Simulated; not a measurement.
# SrCl₂: density of states around the gap, and what it means for S

SrCl₂ (space group Fm3̄m, No. 225), a = 6.800 Å. The bands were computed in the unnamed code with r²SCAN on 14 × 14 × 14 k-points. The Boltzmann equation is solved for rigid bands with a constant relaxation time τ. The cell was relaxed with LDA.

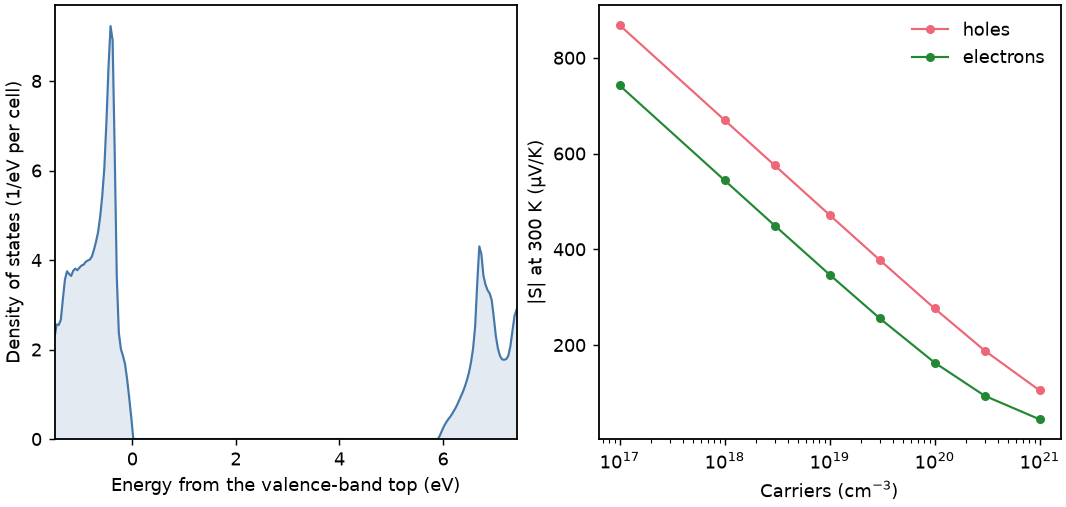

The computed gap is 5.93 eV; gaps from r²SCAN are as a rule too small. Within 0.3 eV of the edges of the gap the cell has 0.48 states below and 0.12 above, both spins counted. Where an edge holds more states, the same number of carriers leaves the Fermi level further out of the band, so |S| is larger for holes: 276 against 163 µV/K for electrons at 10²⁰ cm⁻³. A crystal with so wide a gap can hardly be doped like this; the curves show what its bands alone would give.

Wall times in the study that this comes from, which may hold more runs than are used here (unnamed code, r2SCAN, SrCl2, 3 atoms, k-mesh 6×6×6, cutoff 500 eV), all on 2 threads of Arm Neoverse N1, shared host:

| run | dense mesh | runs | wall time |
| --- | --- | --- | --- |
| SCF | – | 2 | 2.6 to 4.2 s each |
| SCF, dense-mesh levels and bands, from a saved state | 14×14×14 | 1 | 15 s |
| SCF and states at listed k-points, from a saved state | – | 1 | 19 s |
